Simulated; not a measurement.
# Thermal expansion of BP

BP in the cubic space group F4̄3m, with a = 4.490 Å. Computed with LDA phonons from the program in the quasi-harmonic approximation.

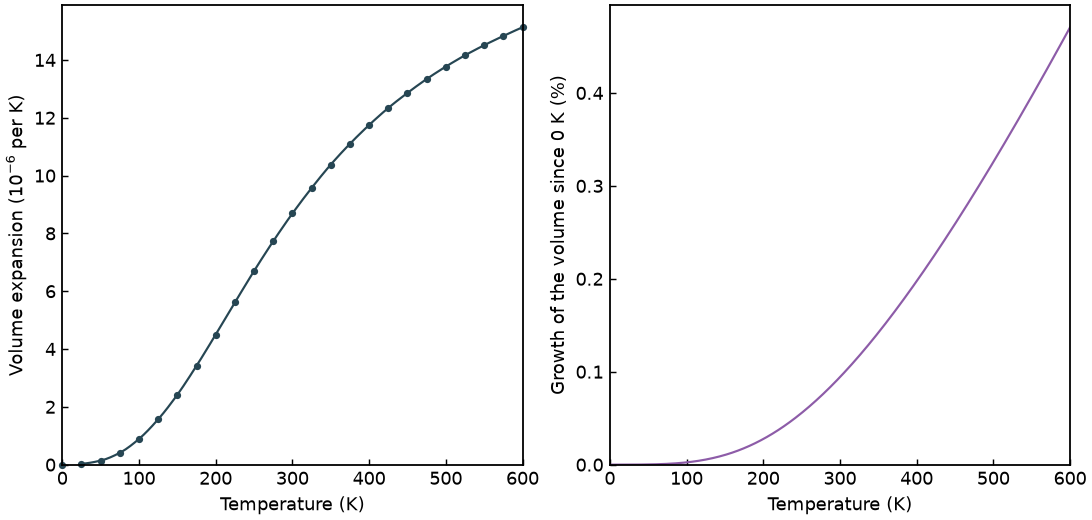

At 300 K the volume grows by 8.7 × 10⁻⁶ per kelvin, which is 2.9 × 10⁻⁶ for a length. From 0 to 600 K the volume grows by 0.47 % in all. These are quasi-harmonic values: phonons at several volumes, no other anharmonic effects.

The run (DFPT phonons, LDA, BP, 2 atoms, k-mesh 12×12×12, cutoff 420 eV, q-mesh 4×4×4) took 48 s on 4 threads of Arm Neoverse V2, shared host.
